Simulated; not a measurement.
# AlN (F-43m):Se_N, thermodynamic levels from a 54-atom cell

Wanted: the transition levels of a substitutional impurity in AlN (F-43m), from a cell of 54 host atoms with 1 N taken out and 1 Se put in.

Program: an electronic-structure code. Level of theory: place-levels on r2SCAN runs: charge-transition levels and formation energies with image-charge correction and potential alignment at the atomic sites; PAW set soft_1. Results are calculated unless marked as measured.

### 1. Starting point

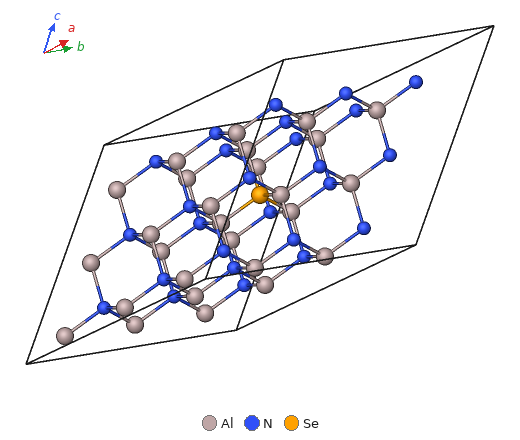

The cell as given, from a free direction (aluminium light grey, nitrogen blue, selenium orange).

The cell holds 54 atoms: 27 Al, 26 N and 1 Se. Cell: a = 9.269 Å, b = 9.269 Å, c = 9.269 Å, α = 60.0°, β = 60.0°, γ = 60.0°. It derives from AlN (space group F-43m). Nearest the centre at fractional (0.417, 0.417, 0.417): Se28 at 0.00 Å, Al29 at 1.89 Å, Al45 at 1.89 Å, Al33 at 1.89 Å, Al27 at 1.89 Å, N30 at 3.09 Å, N24 at 3.09 Å, N12 at 3.09 Å.

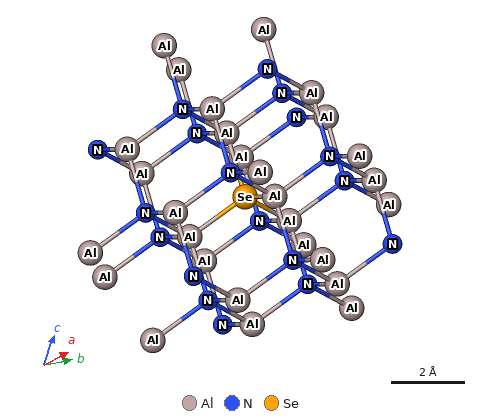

The atoms within 5 Å of the centre.

As a file:

```xyz
54
Lattice="0.0000 6.5542 6.5542 6.5542 0.0000 6.5542 6.5542 6.5542 0.0000" Properties=species:S:1:pos:R:3 pbc="T T T"
Al    0.0000    0.0000    0.0000
N     1.0924    1.0924    1.0924
Al    2.1847    2.1847    0.0000
N     3.2771    3.2771    1.0924
Al    4.3695    4.3695    0.0000
N     5.4618    5.4618    1.0924
Al    2.1847    0.0000    2.1847
N     3.2771    1.0924    3.2771
Al    4.3695    2.1847    2.1847
N     5.4618    3.2771    3.2771
Al    6.5542    4.3695    2.1847
N     7.6466    5.4618    3.2771
Al    4.3695    0.0000    4.3695
N     5.4618    1.0924    5.4618
Al    6.5542    2.1847    4.3695
N     7.6466    3.2771    5.4618
Al    8.7389    4.3695    4.3695
N     9.8313    5.4618    5.4618
Al    0.0000    2.1847    2.1847
N     1.0924    3.2771    3.2771
Al    2.1847    4.3695    2.1847
N     3.2771    5.4618    3.2771
Al    4.3695    6.5542    2.1847
N     5.4618    7.6466    3.2771
Al    2.1847    2.1847    4.3695
N     3.2771    3.2771    5.4618
Al    4.3695    4.3695    4.3695
Se    5.4618    5.4618    5.4618
Al    6.5542    6.5542    4.3695
N     7.6466    7.6466    5.4618
Al    4.3695    2.1847    6.5542
N     5.4618    3.2771    7.6466
Al    6.5542    4.3695    6.5542
N     7.6466    5.4618    7.6466
Al    8.7389    6.5542    6.5542
N     9.8313    7.6466    7.6466
Al    0.0000    4.3695    4.3695
N     1.0924    5.4618    5.4618
Al    2.1847    6.5542    4.3695
N     3.2771    7.6466    5.4618
Al    4.3695    8.7389    4.3695
N     5.4618    9.8313    5.4618
Al    2.1847    4.3695    6.5542
N     3.2771    5.4618    7.6466
Al    4.3695    6.5542    6.5542
N     5.4618    7.6466    7.6466
Al    6.5542    8.7389    6.5542
N     7.6466    9.8313    7.6466
Al    4.3695    4.3695    8.7389
N     5.4618    5.4618    9.8313
Al    6.5542    6.5542    8.7389
N     7.6466    7.6466    9.8313
Al    8.7389    8.7389    8.7389
N     9.8313    9.8313    9.8313
```

Screening for the image-charge correction: ε∞ = 4.64, ε0 = 8.51, computed on the host (DFPT, PBEsol, on the r2SCAN cell), and a cell off the functional's own equilibrium shifts the ionic part.

The cell's shortest repeat is 9.3 Å.

### 2. Charge states

Levels follow from differences of total energies between charge states, each relaxed by itself.

Each atom starts 0.05 Å or so off its site in a random direction: a symmetric start keeps its symmetry, and would miss off-centre moves and Jahn–Teller distortions. Forces are taken at one point at (¼, ¼, ¼). The cell holds 1 electron more than the neutral one, with a uniform background that keeps it neutral on the whole.

The sampling was tested on the host first: at the k-points planned (1x1x1 shifted 0.25 0.25 0.25) its energy lies 0.045 eV an atom from the dense-mesh value, so the final energies take a denser sampling.

One state's input; the others differ in charge, spin, start and seed, and in occupations where the table says so.

qm1.relax/input.yaml reads:

```yaml
crystal:
  lattice:
    - [0.0, 2.18472995, 2.18472995]
    - [2.18472995, 0.0, 2.18472995]
    - [2.18472995, 2.18472995, 0.0]
  atoms:
    - { symbol: Al, position: [0.0, 0.0, 0.0] }
    - { symbol: "N", position: [0.25, 0.25, 0.25] }
  supercell: [3, 3, 3]
  defects: [{ substitution: { at: 27, symbol: Se } }]
total_charge: -1
basis:
  ecutwfc: 500
  xc_grid: 2
hamiltonian:
  xc: r2scan
  pseudopotentials: { kind: paw, paw: { folder: soft_1 } }
kpoints:
  mp_grid: { grid: [1, 1, 1], shift: [0.25, 0.25, 0.25] }
scf:
  occupations: { method: fixed }
  max_iter: 60
output:
  forces: true
  charged_corrections: { epsilon: 4.64, static_epsilon: 8.51 }
relax:
  f_tol: 0.02
  max_steps: 80
  random_displacement: { amplitude: 0.05, seed: 5300 }
checkpoint:
  write: "../qm1.relax.run"
  compress: false
  write_wavefunctions: true
  write_every: 100000
```

Started as:

```console
$ dft run input.yaml --threads 4 --pin off --max-ram 7536MiB --backend cpu --events-out ev --progress --plain --runs-dir out
```

Defect states can disperse in a cell of this size, so the energy is taken again at a 2×2×2 shifted mesh, on the relaxed structure.

The run of this state that the levels use, under r2SCAN:

qm1.point/input.yaml reads:

```yaml
crystal:
  checkpoint: "../qm1.relax.run"
  host: checkpoint
total_charge: -1
basis:
  ecutwfc: 500
  xc_grid: 2
hamiltonian:
  xc: r2scan
  pseudopotentials: { kind: paw, paw: { folder: soft_1 } }
kpoints:
  mp_grid: { grid: [2, 2, 2], shift: [0.5, 0.5, 0.5] }
scf:
  occupations: { method: fermi_dirac, width: 0.01 }
  max_iter: 60
output:
  forces: true
  eigenvalues: true
  charged_corrections:
    epsilon: 4.64
    static_epsilon: 8.51
    defect_position: [0.416667, 0.416667, 0.416667]
  eigenstates: { localisation: true }
  populations: true
  band_densities: [{ bands: [v1, v1] }, { bands: [c1, c1] }]
  write_density: true
  write_potential: true
  volumetric_format: npy
  elf: true
checkpoint:
  read: "../qm1.relax.run"
  write: "../qm1.point.run"
  compress: false
  write_wavefunctions: false
  write_every: 100000
```

Relaxations under r2SCAN at one point at (¼, ¼, ¼); times on 4 threads of Arm Neoverse V1, shared host:

```tsv
charge	moment (μB)	occupations	outcome	steps	largest displacement against the far atoms (Å)	time
−1	0	fixed	converged	10	0.53	87 s
0	1	fixed	converged	9	0.48	3.3 min
+1	0	fixed	converged	8	0.35	63 s
```

Single points under r2SCAN at a 2×2×2 shifted mesh; times on 4 threads of Arm Neoverse V1, shared host:

```tsv
charge	moment (μB)	occupations	outcome	time
−1	0	fermi-dirac	converged	52 s
0	1	fermi-dirac	converged	1.9 min
+1	0	fermi-dirac	converged	46 s
```

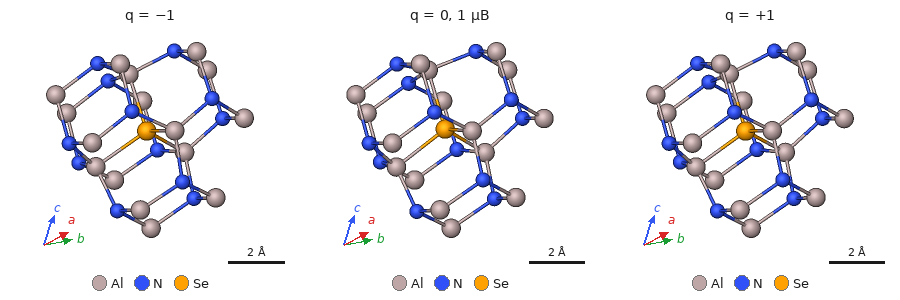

The structures near the centre after relaxation with r2SCAN, by charge.

Distances (Å) from Se28 to the nearest atoms after relaxation with r2SCAN:

```tsv
charge	moment (μB)	1.	2.	3.	4.	5.	6.
−1	0	Al 2.25	Al 2.25	Al 2.26	Al 2.35	N 3.06	N 3.06
0	1	Al 2.24	Al 2.25	Al 2.25	Al 2.30	N 3.08	N 3.08
+1	0	Al 2.23	Al 2.23	Al 2.23	Al 2.24	N 3.13	N 3.13
```

### 3. Levels against the band edges, r2SCAN

A charged cell interacts with its images and the background, and its potential has another zero than the host's. place-levels removes the first by a point-charge model, screened by the static dielectric constant since the ions have relaxed around the charge, and the second by comparing potentials at atoms far from the defect.

The host is a run of the defect-free crystal in the same cutoffs, grids and k-points, so that basis and sampling errors cancel in part in the differences. The host is run in a cell of 2 atoms on a matching mesh. Its band edges are searched through the zone by a band path, so the gap is smaller than, or equal to, that on the mesh. Chemical potentials are energies per atom of N (N2 molecule) and Se (trigonal (grey) selenium), run with the same functional and cutoff.

levels.point.yaml reads:

```yaml
host:
  run: host.point.run
states: [qm1.point.run, q0_M1.point.run, qp1.point.run]
geometry_from:
  qm1.point.run: qm1.relax.run
  q0_M1.point.run: q0_M1.relax.run
  qp1.point.run: qp1.relax.run
  host.point.run: host.relax.run
chemical_potentials:
  "N":
    energy: -384.814403
    dataset: "<sha256 of the dataset>"
  Se:
    energy: -5478.140172
    dataset: "<sha256 of the dataset>"
epsilon: 4.64
static_epsilon: 8.51
vertical:
  - { from: qm1.point.run, to: qm1.point_neutral.run }
  - { from: qp1.point.run, to: qp1.point_neutral.run }
```

Started as:

```console
$ dft place-levels levels.point.yaml -- --threads 4 --pin off --max-ram 7536MiB
```

Numbers of over 12 decimals in the logs are rounded to 6 here.

Log:

```text
[... repeated set-up lines and file paths are left out, and long positions are rounded to six places ...]
(+1/0) 3.760 eV above the valence edge, 0.158 eV under the conduction edge
(0/-1) 4.330 eV above the valence edge, in the conduction band
formation energy of charge +1: +2.158 eV with the Fermi level at the valence edge
formation energy of charge 0: +5.918 eV with the Fermi level at the valence edge
formation energy of charge -1: +10.248 eV with the Fermi level at the valence edge
vertical -1 to 0: no energy, since no alignment is typed
  the change from vertical[0].from (qm1.point.run) to vertical[0].to (qm1.point_neutral.run): by its potential at epsilon 4.64 it stands at 0.925 0.251 0.251, with an rms radius of about 2.4 Å (1.4 1.4 1.4 Å across the planes of the cell's vectors); [...]
vertical +1 to 0: no energy, since no alignment is typed
  the change from vertical[1].from (qp1.point.run) to vertical[1].to (qp1.point_neutral.run): by its potential at epsilon 4.64 it stands at 0.241 0.241 0.242, with an rms radius of about 4.0 Å (2.3 2.3 2.3 Å across the planes of the cell's vectors); [...]
  edges by r2scan, gap 3.918 eV; the host is sampled to repeats of 18.54 Å
  the defect's cells are sampled to repeats of 18.54 Å, like sampling
  charge +1: -30165.7028 eV with its correction of +0.622 eV, at epsilon 8.51, aligned at sites: +0.3264 eV, mean over 19 atomic sites at or beyond 4.63 Å from the host's site at [0.4168, 0.4168, 0.4168] by the defect at [0.4167, 0.4167, 0.4167], with [...]
  charge 0: +0.000 eV for its dipole among its images, +0.000 omitted
  charge -1: -30144.2112 eV with its correction of -0.213 eV, at epsilon 8.51, aligned at sites: +0.5090 eV, mean over 19 atomic sites at or beyond 4.63 Å from the host's site at [0.4168, 0.4168, 0.4168] by the defect at [0.4167, 0.4167, 0.4167], with [...]
  of states[2] (qp1.point.run): it parts from the run at its places by a charge that spreads by about 2.3 Å along one vector (1.3 Å or more is wide), by its potential at epsilon 4.64, taken for that of held ions (one typed too small widens it), where the cell [...]
  of states[1] (q0_M1.point.run): its alignment with the host at atomic sites is doubtful: the mean over the far sites moves by +0.0788 eV from their farther parts to their nearer, more than 0.05 eV. [...]
  of states[0] (qm1.point.run): it parts from the run at its places by a charge that spreads by about 1.4 Å along one vector (1.3 Å or more is wide), by its potential at epsilon 4.64, taken for that of held ions (one typed too small widens it), where the cell [...]
  of vertical[0].from (qm1.point.run): it parts from the run at its places by a charge that spreads by about 1.4 Å along one vector (1.3 Å or more is wide), by its potential at epsilon 4.64, taken for that of held ions (one typed too small widens it), where [...]
  of vertical[0].to (qm1.point_neutral.run): stability_check_not_made
  of vertical[1].from (qp1.point.run): it parts from the run at its places by a charge that spreads by about 2.3 Å along one vector (1.3 Å or more is wide), by its potential at epsilon 4.64, taken for that of held ions (one typed too small widens it), where [...]
  of vertical[1].to (qp1.point_neutral.run): its moments are held at its close (magnetization.spin_locking), by a field of 0.108 eV a Bohr magneton, and its energy and levels are of the state that this holds: a run that lets them go can end lower; [...]
```

Run time: 0.32 s. Hardware: 4 threads of Arm Neoverse V1, shared host.

Levels between the charges placed, in eV above the valence top:

```tsv
	gap (eV)	(+1/0)	(0/−1)
r2SCAN	3.92	3.76	4.33
```

Corrections by state:

```tsv
charge	moment (μB)	image terms and alignment (eV)	band filling (eV)	ε used	over the lowest of its charge, as the program ranks them, band filling apart (eV)
+1	0.0	0.622	-	8.51	0.000
0	1.0	0.000	-	-	0.000
−1	0.0	-0.213	-	8.51	0.000
```

The charged structures listed were also run neutral, and place-levels reads from each pair, by the potential or the spins, how wide the charge is by which they differ; that can be the carrier of either run.

```tsv
charge	rms radius (Å)	spread where it is widest against the cell (Å)	wide from (Å)	reading
+1	4.0	2.32	1.31	wide
−1	2.4	1.43	1.31	wide
```

The neutral runs of these pairs need not share the spin of the lowest neutral state, and very wide values only mean spread over the cell.

From the program's caveats on the states, each cut to its opening words:

- charge +1: it parts from the run at its places by a charge that spreads by about 2.3 Å along one vector (1.3 Å or more is wide), by its potential at epsilon 4.64, taken [...]
- charge 0 (1 μB): its alignment with the host at atomic sites is doubtful: the mean over the far sites moves by +0.0788 eV from their farther parts to their nearer, more than [...]
- charge 0 (1 μB): flagged: stability check not made
- charge −1: it parts from the run at its places by a charge that spreads by about 1.4 Å along one vector (1.3 Å or more is wide), by its potential at epsilon 4.64, taken [...]
- charge −1: its alignment with the host at atomic sites is doubtful: the mean over the far sites moves by +0.1866 eV from their farther parts to their nearer, more than [...]
- charge −1: the host's ions (past the first shell or, of a walk that freed a part, those that it held) aren't shown at rest: they stand up to 0.193 Å off their sites, 1.97 [...]

The host's formation energy from the elements is -1.603 eV per atom; it sets how far the chemical potentials can move.

Limit set by the element alone; other compounds of these elements are not counted. Chemical potentials from the elements' reference states: Al 0.00 eV, N -3.21 eV, Se 0.00 eV. Formation energies (Al-rich), with the Fermi level at the valence top and at the conduction bottom (gap 3.92 eV):

```tsv
charge	at valence top (eV)	at conduction bottom (eV)	correction included (eV)
+1	-1.05	2.87	0.62
0	2.71	2.71	0.00
−1	7.04	3.12	-0.21
```

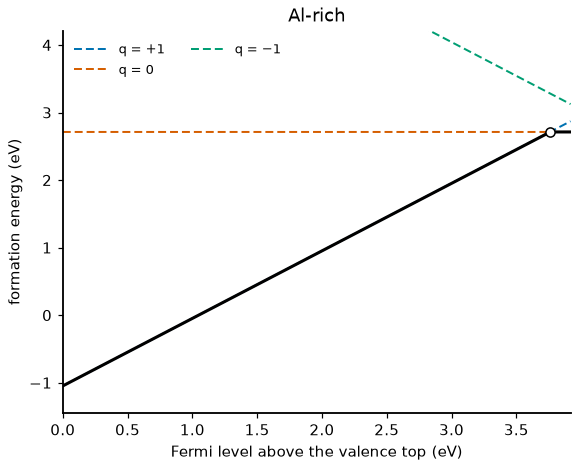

Formation energy against Fermi level; the thick line follows the lowest charge state and circles mark the transition levels.

Limit set by the element alone; other compounds of these elements are not counted. Chemical potentials from the elements' reference states: N 0.00 eV, Al -3.21 eV, Se 0.00 eV. Formation energies (N-rich), with the Fermi level at the valence top and at the conduction bottom (gap 3.92 eV):

```tsv
charge	at valence top (eV)	at conduction bottom (eV)	correction included (eV)
+1	2.16	6.08	0.62
0	5.92	5.92	0.00
−1	10.25	6.33	-0.21
```

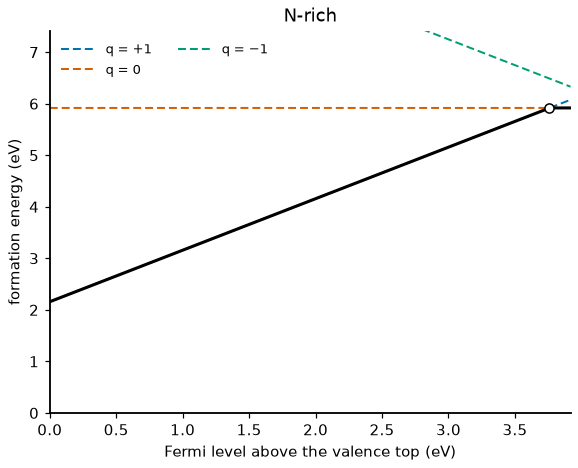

Formation energy against Fermi level; the thick line follows the lowest charge state and circles mark the transition levels.

Charge transition levels, in eV, zero at the valence-band top of the host:

```tsv
	conduction bottom	valence top
Se_N	3.92	0.00
```

```tsv
	level	energy (eV)
Se_N	(+1/0)	3.76
Se_N	(0/−1)	4.33
```

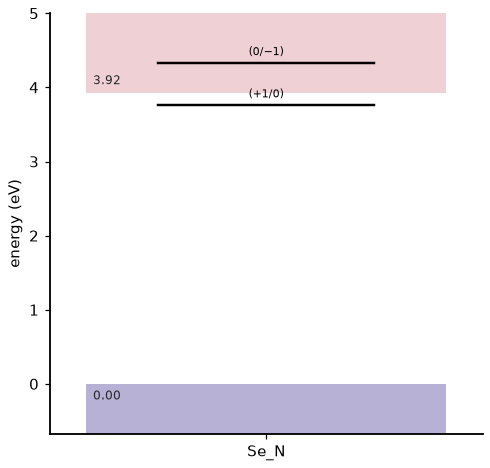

Charge transition levels. Shaded: valence and conduction bands.

### 4. The same at the relaxations' own k-points

The relaxations' own energies give the levels at their sampling, for comparison.

levels.relax_mesh.yaml reads:

```yaml
host:
  run: host.relax.run
states: [qm1.relax.run, q0_M1.relax.run, qp1.relax.run]
chemical_potentials:
  "N":
    energy: -384.814403
    dataset: "<sha256 of the dataset>"
  Se:
    energy: -5478.140172
    dataset: "<sha256 of the dataset>"
```

Started as:

```console
$ dft place-levels levels.relax_mesh.yaml -- --threads 4 --pin off --max-ram 7536MiB
```

Log:

```text
(+1/0) 3.729 eV above the valence edge, 0.141 eV under the conduction edge
(0/-1) 4.308 eV above the valence edge, in the conduction band
formation energy of charge +1: +2.373 eV with the Fermi level at the valence edge
formation energy of charge 0: +6.102 eV with the Fermi level at the valence edge
formation energy of charge -1: +10.410 eV with the Fermi level at the valence edge
  edges by r2scan, gap 3.870 eV; the host is sampled to repeats of 9.27 Å
[... the lines on each state left out ...]
```

Wall time 0.11 s (4 threads).

Levels between neighbouring charges, in eV above the valence top:

```tsv
	gap (eV)	(+1/0)	(0/−1)
one point at (¼, ¼, ¼)	3.87	3.73	4.31
a 2×2×2 shifted mesh	3.92	3.76	4.33
```

Going from one point at (¼, ¼, ¼) to a 2×2×2 shifted mesh moves the levels that carry no band-filling term by up to 0.03 eV and formation energies against the elements by up to 0.22 eV.

### 5. Results

```json
{
  "gap of the host": "3.92 eV (r2SCAN)",
  "level (plus 1/0)": "3.76 eV above the valence top",
  "level (0/minus 1)": "4.33 eV above the valence top, past the conduction bottom",
  "lowest of the charges placed, just above the valence top (0.02 eV)": "+1",
  "lowest of the charges placed, just below the conduction bottom (0.02 eV)": "0",
  "lowest formation energy at mid-gap of the charges run, Al-rich": "0.91 eV",
  "lowest formation energy at mid-gap of the charges run, N-rich": "4.12 eV"
}
```

What this shows: Of the charges placed (−1, 0 and +1), the lowest changes at 3.76 eV (+1/0) above the valence top, in a gap of 3.92 eV. (+1/0) lies nearer to a band edge than the share of the finite-size correction in it (0.62 eV), and that correction holds for a localised charge alone. Charges above +1 were not placed, so these runs say nothing of levels that involve them. States placed: +1 at 0 μB; 0 at 1 μB; −1 at 0 μB. Other spin states or structures, where not listed, weren't placed. Se is taken at its element; compounds, which aren't counted here, bound the chemical potentials and would shift these formation energies. Going from one point at (¼, ¼, ¼) to a 2×2×2 shifted mesh moves the levels that carry no band-filling term by up to 0.03 eV and formation energies against the elements by up to 0.22 eV. The program doubts the alignment of potentials for at least one state, a sign that the cell is small. Limits: r2SCAN makes the gap too small and tends to spread out bound carriers; where a gas molecule sets a chemical potential or the host's formation energy, its binding is uncorrected; force components of up to 0.33 eV/Å remain in a run at the final settings.

[Logs are printed without paths, hosts, clocks, repeated set-up lines and the standing remarks that a program may print on its own settings, such as how far it seeks lower states.]

[Hosts, paths, dates, database ids (printed as entryN), source tags and the programs' standing remarks are cut or masked in the printed files.]

[Where a table of states has a column of steps, it counts the stored structures, which are thinned; the runs took as many ionic steps or more.]

[A defect's name tells the site on which it was built; relaxed atoms can leave that site.]

[For some hosts the program warned that the k-mesh of the response run may be too coarse for force constants and the static dielectric constant; such warnings are not shown here.]
